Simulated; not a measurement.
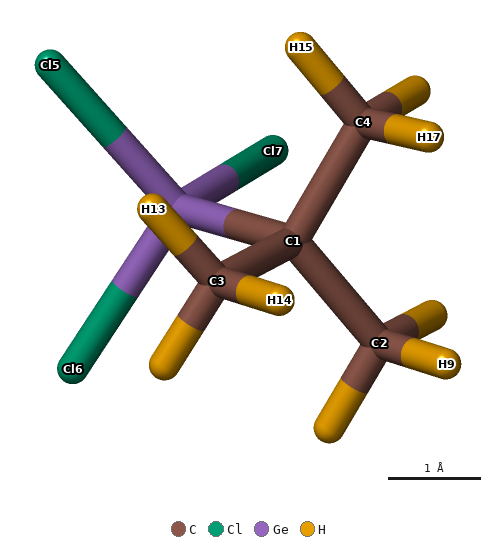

The structure as given in the input (stick view, seen at a tilt; atoms are numbered from 1 in the order of the input). Sticks mark near contacts. Bond lengths as drawn: Cl–Ge 2.15 Å, C–C 1.53 Å, C–Ge 1.96 Å and C–H 1.10 Å.

# Single-point calculation, with input and output: C4H9Cl3Ge (charge +1)

The run: single-point calculation of C4H9Cl3Ge, charge +1, multiplicity 2. Method and program: UKS B3LYP/def2-mTZVP.

The geometry comes from this level: PBE0-D4/def2-SVP. Figures and captions count atoms from 1; the log counts them from 0 in places.

### Input file
```yaml
crystal:
  periodic: [false, false, false]
  atoms:
    - {symbol: C, position_ang: [-0.000775, -0.000789, 0.210265]}
    - {symbol: C, position_ang: [-1.451081, 0.156643, 0.661992]}
    - {symbol: C, position_ang: [0.859850, 1.172799, 0.673132]}
    - {symbol: C, position_ang: [0.584508, -1.336620, 0.663278]}
    - {symbol: Cl, position_ang: [1.999216, -0.213228, -2.534225]}
    - {symbol: Cl, position_ang: [-0.794354, 1.844274, -2.536416]}
    - {symbol: Cl, position_ang: [-1.179289, -1.603692, -2.550351]}
    - {symbol: Ge, position_ang: [0.005799, 0.006281, -1.754619]}
    - {symbol: H, position_ang: [-1.494566, 0.156645, 1.764408]}
    - {symbol: H, position_ang: [-1.887992, 1.103096, 0.308322]}
    - {symbol: H, position_ang: [-2.082841, -0.669217, 0.300650]}
    - {symbol: H, position_ang: [0.461204, 2.135729, 0.318738]}
    - {symbol: H, position_ang: [1.898641, 1.080782, 0.320729]}
    - {symbol: H, position_ang: [0.879455, 1.201601, 1.775856]}
    - {symbol: H, position_ang: [1.618461, -1.469799, 0.309802]}
    - {symbol: H, position_ang: [-0.013748, -2.187401, 0.302705]}
    - {symbol: H, position_ang: [0.597513, -1.377074, 1.765735]}
basis:
  gaussian: {orbitals: def2-mTZVP}
total_charge: 1
magnetization: {spin_polarized: true, initial_magnetization: 1}
hamiltonian: {xc: {name: B3LYP}}
scf: {lower_state_search: full}
output: {forces: true}
```

Run as:
```bash
dft run in.yaml --threads 4 --pin off --events-out ev --progress --plain --max-ram 4787MiB
```

### What the program printed
```
Functional definition: B3LYP
  name "B3LYP"
  cite "Stephens, Devlin, Chabalowski & Frisch, J. Phys. Chem. 98, 11623 (1994) doi:10.1021/j100096a001"
  cite "Becke, Phys. Rev. A 38, 3098 (1988) doi:10.1103/PhysRevA.38.3098"
  cite "Lee, Yang & Parr, Phys. Rev. B 37, 785 (1988) doi:10.1103/PhysRevB.37.785"
  cite "Vosko, Wilk & Nusair, Can. J. Phys. 58, 1200 (1980) doi:10.1139/p80-159"
  parameter a0 = 0.2
  parameter ax = 0.72
  parameter ac = 0.81
  exchange = (1 - a0 - ax)*slater_x + ax*b88_x + a0*exact_x
  correlation = (1 - ac)*vwn_rpa_c + ac*lyp_c
1927 factors; integrals over basis functions are off by at most 1.1e-3 eV
mean field evaluation 1: about -98356.6238 eV, gradient 6.9e1 eV
mean field evaluation 2: about -98356.8411 eV, gradient 6.8e1 eV
mean field evaluation 4: about -98373.2206 eV, gradient 3.3e1 eV
mean field evaluation 8: about -98379.5515 eV, gradient 7.1e-1 eV
mean field evaluation 16: about -98379.5736 eV, gradient 6.3e-3 eV
mean field evaluation 32: about -98379.5736 eV, gradient 1.8e-5 eV
mean field evaluation 64: about -98379.4068 eV, gradient 4.5e0 eV
mean field -98379.57363710 eV, -3615.3826470933 hartree, gradient 6.7e-7 eV, S^2 0.753901; 11 other end points of the search recorded, 0 dependent functions left out
the calculation of the forces begins
reference -98379.57397965 eV, -3615.3826596817 hartree; 58, 57 occupied and 147, 148 virtual orbitals, 1927 factors
Total energy: -98379.57397965 eV, -3615.3826596817 hartree
Atom 0 at    -0.000775    -0.000789     0.210265 Å, force    -0.015838    -0.016823     4.706809 eV/Å
Atom 1 at    -1.451081     0.156643     0.661992 Å, force    -0.740067     0.086139    -1.154032 eV/Å
Atom 2 at     0.859850     1.172799     0.673132 Å, force     0.447120     0.607300    -1.148324 eV/Å
Atom 3 at     0.584508    -1.336620     0.663278 Å, force     0.304732    -0.681207    -1.153293 eV/Å
Atom 4 at     1.999216    -0.213228    -2.534225 Å, force    -0.085420     0.008746     0.317376 eV/Å
Atom 5 at    -0.794354     1.844274    -2.536416 Å, force     0.032791    -0.079199     0.317582 eV/Å
Atom 6 at    -1.179289    -1.603692    -2.550351 Å, force     0.049550     0.066966     0.318414 eV/Å
Atom 7 at     0.005799     0.006281    -1.754619 Å, force     0.010892     0.011762    -3.252034 eV/Å
Atom 8 at    -1.494566     0.156645     1.764408 Å, force     0.253676    -0.026823    -0.205653 eV/Å
Atom 9 at    -1.887992     1.103096     0.308322 Å, force     0.060093    -0.285404     0.276653 eV/Å
Atom 10 at    -2.082841    -0.669217     0.300650 Å, force     0.120696     0.263190     0.279383 eV/Å
Atom 11 at     0.461204     2.135729     0.318738 Å, force     0.167252    -0.238206     0.278050 eV/Å
Atom 12 at     1.898641     1.080782     0.320729 Å, force    -0.277647     0.088527     0.276634 eV/Å
Atom 13 at     0.879455     1.201601     1.775856 Å, force    -0.149758    -0.204737    -0.207544 eV/Å
Atom 14 at     1.618461    -1.469799     0.309802 Å, force    -0.290565    -0.027994     0.277023 eV/Å
Atom 15 at    -0.013748    -2.187401     0.302705 Å, force     0.214648     0.194044     0.278733 eV/Å
Atom 16 at     0.597513    -1.377074     1.765735 Å, force    -0.102154     0.233716    -0.205778 eV/Å
Dipole moment:    -0.004079    -0.004330     1.198379 e Å
```

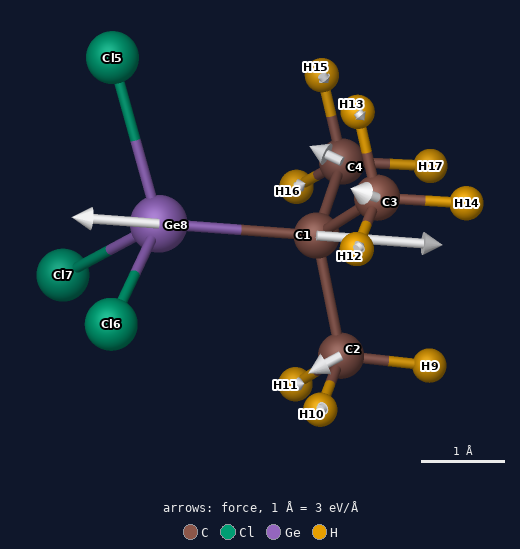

Forces on the atoms as white arrows (ball-and-stick view, seen at a tilt; atoms are numbered from 1 in the order of the input); the smallest are left out. The largest act on C1 (4.71 eV/Å); Ge8 (3.25 eV/Å). The geometry is not a stationary point of this energy.

### Key numbers

| quantity | value |
| --- | --- |
| outcome | converged |
| total energy | −98379.5740 eV |
| ⟨S²⟩ | 0.754 |
| SCF solution under orbital rotations | stable |
| largest force (length of the vector) | 4.707 eV/Å |
| hardware | 4 threads of Arm Neoverse V1, 23 GiB of memory available, shared host |
| wall time | 50 s (CPU time 3.2 min) |
| peak memory | 1.2 GiB |
